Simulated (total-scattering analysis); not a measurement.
# S(Q) of amorphous ZnSe

1000 atoms of amorphous ZnSe at 300 K were simulated by classical molecular dynamics, Stillinger-Weber II-VI potential (Zhou et al., Phys. Rev. B 88, 085309 (2013)). The density is 4.92 g/cm³. All curves are averages over 8.0 ps. How it was made: 1000 atoms placed at random at 5.1 g/cm³, melted at 2600 K for 8 ps, cooled at 100 K/ps. So fast a quench leaves no time for crystals.

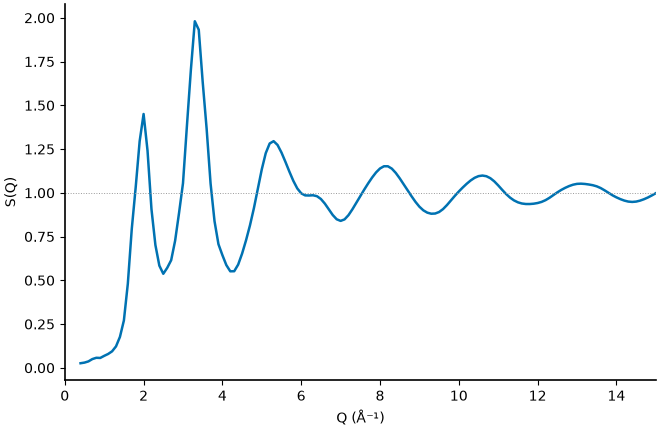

S(Q) has its highest peak at Q = 3.34 Å⁻¹, where it reaches about 2.0. The neutron curve nearly falls on the X-ray one that is drawn, because the pairs have nearly the same weights for both. A smaller peak comes before it, at 2.0 Å⁻¹. Further peaks follow at 5.3 and 8.1 Å⁻¹, lower and lower as S(Q) settles to 1. Beyond 6 Å⁻¹ the maxima of the curve follow one another every 2.52 Å⁻¹ or so. Such a ripple comes from one sharp distance of about 2π/2.52 = 2.5 Å: the nearest Zn–Se pairs, 2.50 Å apart.

Measured cost: 1.7 min on 1 thread of Intel Xeon Gold 6455B (Sapphire Rapids), shared host (LAMMPS, dynamics of 71200 steps in all, ZnSe, 1000 atoms).
